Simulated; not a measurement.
# SnClF3 (model structure): convergence and level of theory in optics

How far do the settings move the optical read-outs of SnClF3 (model structure)? The cell was made here by substitution or stacking, whether or not such a phase is known.

Calculated with an electronic-structure code; DFT, PBE, plane-wave PAW, default files, scalar-relativistic, independent-particle optical response without local fields.

**1. The starting structure**

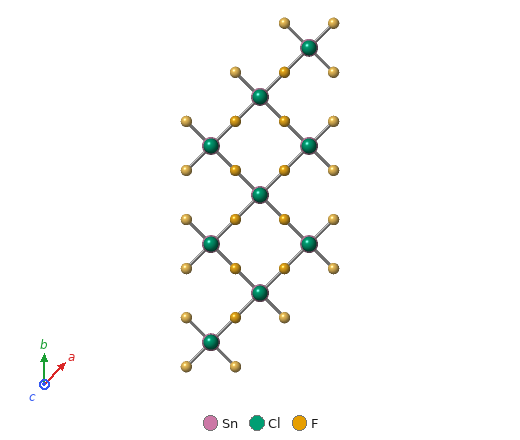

The cell as given, from above (tin pink, chlorine teal, fluorine orange). 2×2×1 cells are drawn. Some periodic images of atoms are drawn too.

The cell holds 5 atoms: 1 Sn, 1 Cl and 3 F. Its edges and angles: a = 4.497 Å, b = 6.360 Å, c = 32.147 Å, α = 90.0°, β = 90.0°, γ = 45.0°. The F of the upper face replaced by Cl in a single layer of SnF4. Vacuum lies along c. The height across the vacuum is the one that the program set for its solve, not the one typed.

Coordinates:

```cif
data_structure
_symmetry_space_group_name_H-M 'P 1'
_symmetry_Int_Tables_number 1
_cell_length_a 4.4969
_cell_length_b 6.3596
_cell_length_c 32.1472
_cell_angle_alpha 90.000
_cell_angle_beta 90.000
_cell_angle_gamma 45.000
_cell_volume 650.10
loop_
_atom_site_label
_atom_site_type_symbol
_atom_site_fract_x
_atom_site_fract_y
_atom_site_fract_z
_atom_site_occupancy
Sn1 Sn 0.00000 0.00000 0.30732 1
Cl2 Cl 0.00000 0.00000 0.37223 1
F3 F 0.50000 0.50000 0.30732 1
F4 F 0.50000 0.00000 0.30732 1
F5 F 0.00000 0.00000 0.24240 1
```

**2. Relaxation**

Spectra hang on bond lengths, so the cell is first brought to its minimum.

This step: DFT, PBE, plane-wave PAW, default files, scalar-relativistic, relaxation.

File input.yaml:

```yaml
crystal:
  lattice:
    - [4.4969346, 0.0, 0.0]
    - [4.4969346, 4.4969346, 0.0]
    - [0.0, 0.0, 19.75882]
  atoms:
    - { symbol: Sn, position: [0.0, 0.0, 0.5] }
    - { symbol: Cl, position: [0.0, 0.0, 0.60561414] }
    - { symbol: F, position: [0.5, 0.5, 0.5] }
    - { symbol: F, position: [0.5, 0.0, 0.5] }
    - { symbol: F, position: [0.0, 0.0, 0.39438586] }
  periodic: [true, true, false]
kpoints:
  mp_grid: { grid: [8, 8, 1] }
scf:
  occupations: { method: fermi_dirac, width: 0.05 }
hamiltonian:
  xc: pbe
  pseudopotentials: { kind: paw }
output:
  forces: true
  stress: true
relax:
  f_tol: 0.02
  max_steps: 50
  cell: {}
```

Launch:

```bash
dft run input.yaml --threads 4 --pin off --max-ram 8192MiB --backend cpu --events-out ev --progress --plain --runs-dir out
```

Numbers of over 12 decimals in the logs are rounded to 6 here.

The log of the run:

```text
[...]
cell:  # Å, volume = 566.4311 Å³
    - [4.197606, 0, 0.0]
    - [4.197606, 4.197606, 0.0]
    - [0.0, 0.0, 32.147243]
  atoms:
    - { symbol: Sn, position: [-2.739801608231182e-18, 0, 0.305345] }
    - { symbol: Cl, position: [6.633230464079725e-18, 0, 0.377007] }
    - { symbol: F, position: [0.500000, 0.500000, 0.303859] }
    - { symbol: F, position: [0.500000, 0, 0.303859] }
    - { symbol: F, position: [5.713669319030886e-18, 0, 0.246517] }
[key lines of the parts left out:]
SCF converged after 8 iterations
Free energy (F): -9530.546573 eV
Fermi energy:    -7.474265 eV
P = ½ c Tr σ = -0.0196 N/m
```

Elapsed: 32 s, on 4 threads of Intel Xeon Platinum 8488C (Sapphire Rapids), shared host; peak memory 1 GiB; 2 min of CPU time.

With the open boundary the program solves in a cell lengthened to 32.1 Å along the normal; volumes below are of that cell.

The steps of the relaxation:

```tsv
step	energy less that of the first step (eV)	largest force component (eV/Å)	volume (Å³)
1	0.0000	7.9083	650.10
2	-1.1244	1.0026	605.24
3	-1.2406	0.3842	575.01
4	-1.2500	0.1695	567.50
5	-1.2499	0.0478	568.75
6	-1.2499	0.0072	569.03
7*	-1.2340	0.0102	569.03
8	-1.2359	0.0005	566.43
9*	-1.2348	0.0008	566.43
```

Relaxation steps marked * repeat the geometry before them on a plane-wave basis chosen anew for their cell, so energy and pressure can jump there.

The run keeps the 8 symmetry operations that it works with, so distortions that break them were not tested.

```tsv
cell as run	before	after	change
a (Å)	4.497	4.198	-6.7 %
b (Å)	6.360	5.936	-6.7 %
```

The atoms that moved most (Å, along periodic axes as changes of fractional coordinates times the final cell, across vacuum about the mean position):

```tsv
atom	dx	dy	dz	length
Cl2	0.000	0.000	0.154	0.154
F5	0.000	0.000	0.132	0.132
F4	0.000	0.000	-0.111	0.111
F3	0.000	0.000	-0.111	0.111
Sn1	0.000	0.000	-0.063	0.063
```

The relaxed structure:

```cif
data_structure
_symmetry_space_group_name_H-M 'P 1'
_symmetry_Int_Tables_number 1
_cell_length_a 4.1976
_cell_length_b 5.9363
_cell_length_c 32.1472
_cell_angle_alpha 90.000
_cell_angle_beta 90.000
_cell_angle_gamma 45.000
_cell_volume 566.43
loop_
_atom_site_label
_atom_site_type_symbol
_atom_site_fract_x
_atom_site_fract_y
_atom_site_fract_z
_atom_site_occupancy
Sn1 Sn 0.00000 0.00000 0.30534 1
Cl2 Cl 0.00000 0.00000 0.37701 1
F3 F 0.50000 0.50000 0.30386 1
F4 F 0.50000 0.00000 0.30386 1
F5 F 0.00000 0.00000 0.24652 1
```

The relaxation ends with a largest force component of 7.6e-4 eV/Å.

**3. Spectrum**

The spectrum is a sum over vertical transitions between filled and empty bands at the fixed density, so many empty bands are needed.

This step: DFT, PBE, plane-wave PAW, default files, scalar-relativistic, independent-particle optical response without local fields.

File input.yaml:

```yaml
crystal:
  lattice:
    - [4.1976061666, 0.0, 0.0]
    - [4.1976061666, 4.1976061666, 0.0]
    - [0.0, 0.0, 32.1472431269]
  atoms:
    - { symbol: Sn, position: [0.0, 0.0, 0.3053448668] }
    - { symbol: Cl, position: [0.0, 0.0, 0.3770074709] }
    - { symbol: F, position: [0.5, 0.5, 0.3038589958] }
    - { symbol: F, position: [0.5, 0.0, 0.3038589958] }
    - { symbol: F, position: [0.0, 0.0, 0.2465171102] }
  periodic: [true, true, false]
kpoints:
  mp_grid: { grid: [9, 9, 1] }
scf:
  occupations: { method: fixed }
hamiltonian:
  xc: pbe
  pseudopotentials: { kind: paw }
output:
  optics:
    e_range: [0, 12]
    de: 0.05
    sigma: 0.1
    nscf_kmesh: { grid: [12, 12, 1] }
    bands: { spectra_wanted_up_to: 12 }
```

The log of the run:

```text
[...]
Crystal: 5 atoms, lattice volume = 566.431 Å³
Basis set: ecut = 420 eV, 10919 PW (Γ)
Bands: 26, of which v1, the nominal top of the filled ones, is band 21 counted from 1 (20 counted from 0)
[...]
k-points: 15 of 81
[...]
SCF 1 converged in 12 iterations: F = -9530.546380 eV  dr2 = 1.18e-12
[...]
SCF converged after 12 iterations
Free energy (F): -9530.546380 eV
[...]
Fermi energy:    -8.946876 eV
[...]
(head of the table of spectra)
# eps_inf(xx yy zz) = 1.268762 1.268762 1.395404
# eps_inf_bands = all
# eps_inf_summed_bands(xx yy zz) = 1.224877 1.224877 1.354024
# eps_inf_completed(xx yy zz) = 1.268762 1.268762 1.395404
# k_sum = mesh_cells
# eps2_relative_error = 0.0011
# eps_inf_relative_error = 0.0067
# f_sum_n_eff(xx yy zz) = 12.437333 12.437333 12.562676 of n_electrons = 42.000000
# f_sum_n_eff_momentum_only(xx yy zz) = 12.937588 12.937588 13.683833
# n_bands = 56
# n_bands_set_by = photon_energy
# valid_up_to_ev = 15.846476
# evaluated_top_ev = 40.850000
# all_electron_strengths = true
# band_completion = completed
# lanczos_steps = 11
# wanted_up_to_ev = 12.000000
# change_inside_cells = 0.0017 (estimated)
```

Run time: 46 s. Hardware: 4 threads; peak memory 1.7 GiB.

Numbers from this step:

| Item | Value |
| --- | --- |
| static polarisability along x | 0.6875 Å |
| onset (0.5 % absorbance, or the direct gap if higher) | 4.193 eV |
| strongest absorbance peak | 11.69 eV |
| peak absorbance | 10.39 % |
| least direct gap on the mesh | 2.862 eV |
| bands summed | 56 |
| spectra valid up to | 15.85 eV |
| program's estimate of the k-sum error in Im epsilon | 0.11 % |
| electrons in the f-sum | 12.44 |

The absorbance of the free sheet, E ∥ x or y has structure finer than the step of the table below, so its rows give means over 0.5 eV, whole bins alone (the curve runs from 0 to 12 eV). Peaks (eV: height): 5.95: 2.77, 9.00: 8.99, 9.65: 8.53, 10.60: 6.38, 11.70: 10.4.

Absorbance of the free sheet, E ∥ x or y against photon energy; means over each step:

```tsv
photon energy (eV)	absorbance of the free sheet, E ∥ x or y (%)
2.5	9.3e-4
3.0	0.152
3.5	0.125
4.0	0.317
4.5	0.479
5.0	0.423
5.5	1.32
6.0	2.48
6.5	1.54
7.0	0.531
7.5	0.496
8.0	0.896
8.5	5.19
9.0	7.85
9.5	6.90
10.0	4.57
10.5	5.81
11.0	5.97
11.5	7.32
```

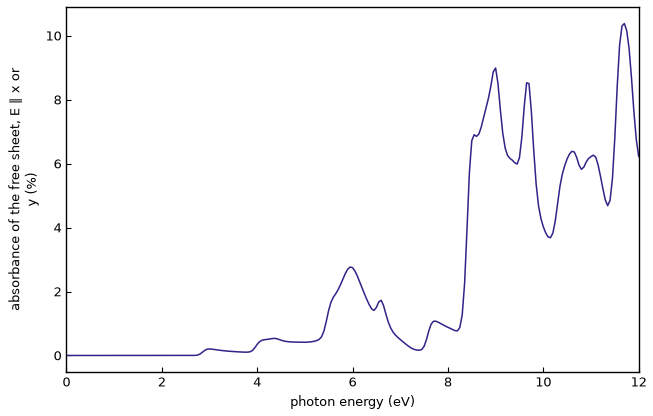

Absorbance of the free sheet, E ∥ x or y against photon energy.

**4. Coarser mesh, 6×6×1**

A change of the response mesh tests the sum over the zone.

Changes to input.yaml since step 3:

```diff
@@ -24,3 +24,3 @@
     sigma: 0.1
-    nscf_kmesh: { grid: [12, 12, 1] }
+    nscf_kmesh: { grid: [6, 6, 1] }
     bands: { spectra_wanted_up_to: 12 }
```

The log of the run:

```text
[...]
Crystal: 5 atoms, lattice volume = 566.431 Å³
Basis set: ecut = 420 eV, 10919 PW (Γ)
Bands: 26, of which v1, the nominal top of the filled ones, is band 21 counted from 1 (20 counted from 0)
[...]
k-points: 15 of 81
[...]
SCF 1 converged in 12 iterations: F = -9530.546380 eV  dr2 = 1.18e-12
[...]
SCF converged after 12 iterations
Free energy (F): -9530.546380 eV
[...]
Fermi energy:    -8.946876 eV
[...]
(head of the table of spectra)
# eps_inf(xx yy zz) = 1.268873 1.268873 1.395371
# eps_inf_bands = all
# eps_inf_summed_bands(xx yy zz) = 1.224844 1.224844 1.354021
# eps_inf_completed(xx yy zz) = 1.268873 1.268873 1.395371
# k_sum = mesh_cells
# eps2_relative_error = 0.0023
# eps_inf_relative_error = 0.0096
# f_sum_n_eff(xx yy zz) = 12.442864 12.442864 12.568379 of n_electrons = 42.000000
# f_sum_n_eff_momentum_only(xx yy zz) = 12.940079 12.940079 13.689315
# n_bands = 56
# n_bands_set_by = photon_energy
# valid_up_to_ev = 15.846476
# evaluated_top_ev = 40.900000
# all_electron_strengths = true
# band_completion = completed
# lanczos_steps = 12
# wanted_up_to_ev = 12.000000
# change_inside_cells = 0.0036 (estimated)
```

Wall time 22 s (4 threads); peak memory 1.5 GiB.

Numbers from this step:

| Item | Value |
| --- | --- |
| static polarisability along x | 0.6878 Å |
| onset (0.5 % absorbance, or the direct gap if higher) | 4.194 eV |
| program's estimate of the k-sum error in Im epsilon | 0.23 % |

The absorbance of the free sheet has structure finer than the step of the table below, so its rows give means over 0.5 eV, whole bins alone (the curve runs from 0 to 12 eV). Peaks (eV: height): base run 5.95: 2.77, 9.00: 8.99, 9.65: 8.53, 10.60: 6.38, 11.70: 10.4; coarser mesh, 6×6×1 5.95: 2.76, 9.00: 8.98, 9.65: 8.52, 10.60: 6.38, 11.70: 10.4.

The runs together. Table of absorbance of the free sheet by photon energy; means over each step:

```tsv
photon energy (eV)	base run (%)	coarser mesh, 6×6×1 (%)
2.5	9.3e-4	9.3e-4
3.0	0.152	0.151
3.5	0.125	0.125
4.0	0.317	0.317
4.5	0.479	0.479
5.0	0.423	0.423
5.5	1.32	1.32
6.0	2.48	2.48
6.5	1.54	1.54
7.0	0.531	0.531
7.5	0.496	0.496
8.0	0.896	0.896
8.5	5.19	5.18
9.0	7.85	7.85
9.5	6.90	6.91
10.0	4.57	4.57
10.5	5.81	5.81
11.0	5.97	5.97
11.5	7.32	7.32
```

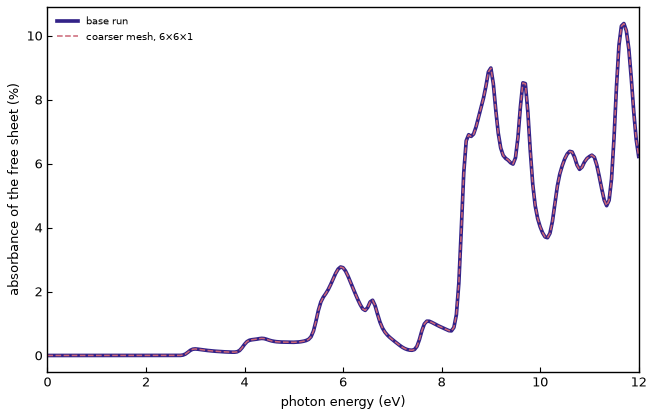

Absorbance of the free sheet against photon energy.

The static polarisability stays at 0.688 Å, the least direct gap stays at 2.86 eV and the onset stays at 4.19 eV, in 48 % of the base run's time.

**5. Functional r2SCAN**

r2SCAN is a meta-GGA; through the kinetic-energy density it tends to open gaps somewhat over a GGA.

This step: DFT, r2SCAN, plane-wave PAW, default files, scalar-relativistic, independent-particle optical response without local fields.

Changes to input.yaml since step 4:

```diff
@@ -17,3 +17,3 @@
 hamiltonian:
-  xc: pbe
+  xc: r2scan
   pseudopotentials: { kind: paw }
@@ -24,3 +24,3 @@
     sigma: 0.1
-    nscf_kmesh: { grid: [6, 6, 1] }
+    nscf_kmesh: { grid: [12, 12, 1] }
     bands: { spectra_wanted_up_to: 12 }
```

The log of the run:

```text
[...]
Crystal: 5 atoms, lattice volume = 566.431 Å³
Basis set: ecut = 500 eV, 14421 PW (Γ), exchange–correlation on 128×180×960 points (64 copies of the dense FFT grid, shifted against one another)
Bands: 26, of which v1, the nominal top of the filled ones, is band 21 counted from 1 (20 counted from 0)
[...]
k-points: 15 of 81
[...]
SCF 1 converged in 12 iterations: F = -9553.844941 eV  dr2 = 1.71e-13
[...]
SCF converged after 12 iterations
[...]
Free energy (F): -9553.844941 eV
[...]
Fermi energy:    -9.350375 eV
[...]
(head of the table of spectra)
# eps_inf(xx yy zz) = 1.235519 1.235519 1.341624
# eps_inf_bands = all
# eps_inf_summed_bands(xx yy zz) = 1.189984 1.189984 1.299402
# eps_inf_completed(xx yy zz) = 1.235519 1.235519 1.341624
# k_sum = mesh_cells
# eps2_relative_error = 0.0015
# eps_inf_relative_error = 0.0075
# f_sum_n_eff(xx yy zz) = 12.249567 12.249567 12.477196 of n_electrons = 42.000000
# f_sum_n_eff_momentum_only(xx yy zz) = 11.627875 11.627875 12.415937
# n_bands = 53
# n_bands_set_by = photon_energy
# valid_up_to_ev = 15.951548
# evaluated_top_ev = 42.600000
# all_electron_strengths = true
# band_completion = completed
# lanczos_steps = 11
# wanted_up_to_ev = 12.000000
# change_inside_cells = 0.0015 (estimated)
```

The job ended after 99 s (4 threads; peak memory 2.9 GiB).

Numbers from this step:

| Property | Result |
| --- | --- |
| static polarisability along x | 0.6025 Å |
| onset (0.5 % absorbance, or the direct gap if higher) | 5.997 eV |
| strongest absorbance peak | 9.747 eV |
| peak absorbance | 9.896 % |
| least direct gap on the mesh | 3.416 eV |
| bands summed | 53 |
| spectra valid up to | 15.95 eV |
| program's estimate of the k-sum error in Im epsilon | 0.15 % |
| electrons in the f-sum | 12.25 |

The absorbance of the free sheet has structure finer than the step of the table below, so its rows give means over 0.5 eV, whole bins alone (the curve runs from 0 to 12 eV). Peaks (eV: height): base run 5.95: 2.77, 9.00: 8.99, 9.65: 8.53, 10.60: 6.38, 11.70: 10.4; functional r2SCAN 6.65: 3.21, 9.75: 9.89, 10.40: 8.58, 11.65: 5.97.

The runs together. The absorbance of the free sheet by photon energy; means over each step:

```tsv
photon energy (eV)	base run (%)	functional r2SCAN (%)
2.5	9.3e-4	0
3.0	0.152	1.1e-4
3.5	0.125	0.117
4.0	0.317	0.120
4.5	0.479	0.155
5.0	0.423	0.464
5.5	1.32	0.411
6.0	2.48	0.561
6.5	1.54	2.49
7.0	0.531	1.81
7.5	0.496	0.745
8.0	0.896	0.261
8.5	5.19	0.810
9.0	7.85	2.11
9.5	6.90	7.23
10.0	4.57	7.00
10.5	5.81	6.62
11.0	5.97	4.01
11.5	7.32	5.68
```

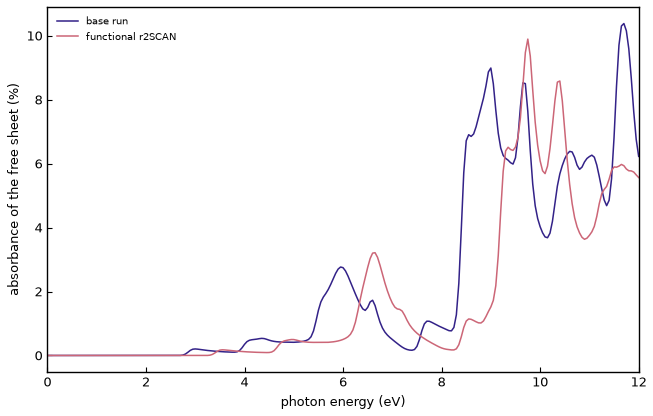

Absorbance of the free sheet, plotted against photon energy.

The static polarisability goes from 0.688 to 0.603 Å, the least direct gap goes from 2.86 to 3.42 eV and the onset goes from 4.19 to 6.00 eV, at 2.1 times the base run's time.

**6. The ladder**

Times are for 4 threads of Intel Xeon Platinum 8488C (Sapphire Rapids), shared host. The series side by side:

```tsv
no.	run	onset (0.5 % absorbance, or the direct gap if higher) (eV)	static polarisability along x (Å)	least direct gap on the mesh (eV)	time	memory (GiB)
1	spectrum	4.193	0.6875	2.862	46 s	1.7
2	coarser mesh, 6×6×1	4.194	0.6878	2.862	22 s	1.5
3	functional r2SCAN	5.997	0.6025	3.416	99 s	2.9
```

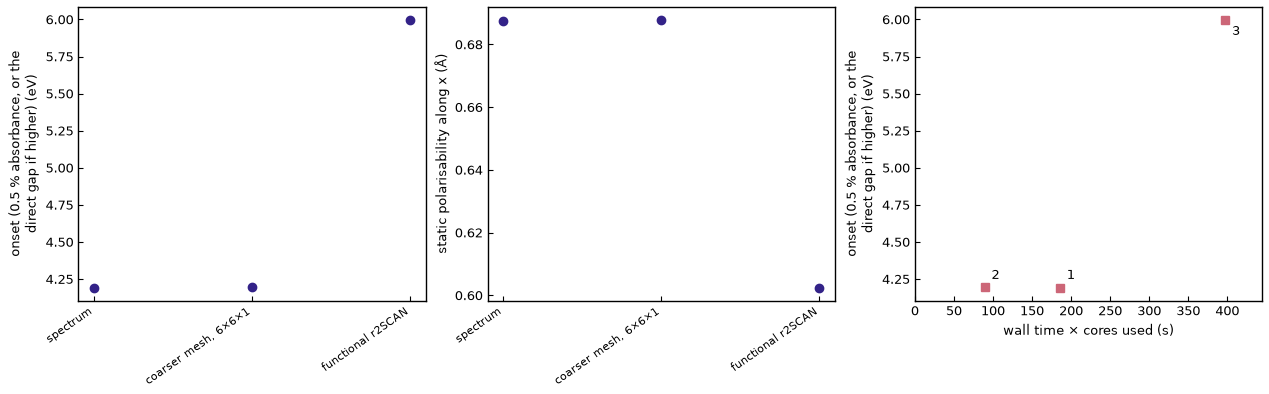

The series as plots; the last panel sets the first result against cost, with the runs numbered as in the table.

**7. Outcome**

```yaml
static_polarisability_along_x: 0.688 Å
onset_0p5_absorbance_or_the_direct_gap_if_higher: 4.19 eV
strongest_absorbance_peak: 11.7 eV
peak_absorbance: 10.4 %
```

In words: The static polarisability moves most in “functional r2SCAN” (-12 %). It changes by under 1 % in “coarser mesh, 6×6×1”. The absorbance passes 0.5 % only at 4.19 eV, 1.33 eV above the least direct gap: the lowest transitions are weak or forbidden for this polarisation, or few states take part. Across the runs of step 6 the onset (0.5 % absorbance, or the direct gap if higher) runs from 4.19 eV (spectrum) to 6.00 eV (functional r2SCAN), while the wall time spans a factor of 4.5. Excitons and phonon-assisted transitions are missing, and so are local fields; PBE gaps are as a rule too small, which pulls the onset down and the polarisability up. In the base run ε includes the program's bounded estimate of what the bands above those summed add. Spin-orbit coupling is left out although heavy atoms are present. In the base run the cell is 32.1 Å high, and the in-plane polarisability is (ε − 1) times that height over 4π; a run in another cell uses its own height.

[Logs are printed without paths, hosts, clocks, repeated set-up lines and the standing remarks that a program may print on its own settings, such as how far it seeks lower states.]

[Hosts, paths, dates, database ids (printed as entryN), source tags and the programs' standing remarks are cut or masked in the printed files.]
